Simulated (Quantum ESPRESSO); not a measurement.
# How the valence spectrum of CaHI monolayer changes with photon energy

CaHI monolayer, a = 3.918 Å in the plane. Calculated in Quantum ESPRESSO with the PBEsol functional (a plane-wave cutoff of 544 eV and 8 × 8 × 1 k-points). Each shell's density of states is weighted with its atomic cross section and its angular factor (linearly polarised light, analyser at 0°) and broadened (Gaussian of 0.6 eV, Lorentzian of 0.1 eV growing by 0.03 eV per eV of depth). Atoms further below the surface count less.

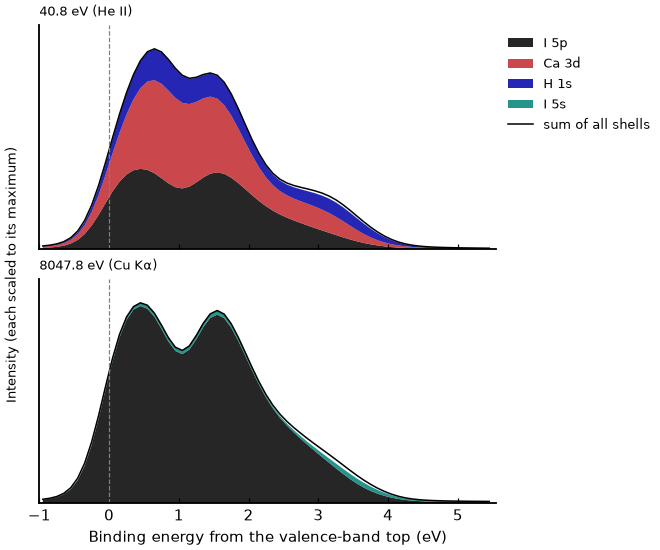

At 40.8 eV the plotted intensity is a mix of I 5p (42 %), Ca 3d (41 %) and H 1s (16 %). At 8047.8 eV the plotted intensity is nearly all I 5p (96 %). The share of I 5p grows the most on going to the higher photon energy. Between 40.8 and 8047.8 eV the cross section per electron falls by a factor of 6.5 × 10⁷ for Ca 3d and of 11000 for I 5p. Other strong lines lie outside the plot: I 5s at 11.2 eV (with 8047.8 eV photons) and Ca 3p at 19.9 eV (with 40.8 eV photons).

Kohn–Sham levels stand in for ionisation energies here, which is an approximation. Spin–orbit coupling is left out; with I it would split and shift some states.

Measured cost of this study's runs, whether or not they are used above (PBEsol, CaHI, 6 atoms, k-mesh 8×8×1, cutoff 544.2 eV), all on 4 MPI ranks of Arm Neoverse V1, shared host:

| program | run | wall time |
| --- | --- | --- |
| Quantum ESPRESSO's pw.x | SCF | 38 s |
| Quantum ESPRESSO's projwfc.x | projections | 1.3 s |

Each time is that of one step. Some steps read the files of earlier runs, which need not all be listed here.

[This study's Quantum ESPRESSO runs used version 7.5.]
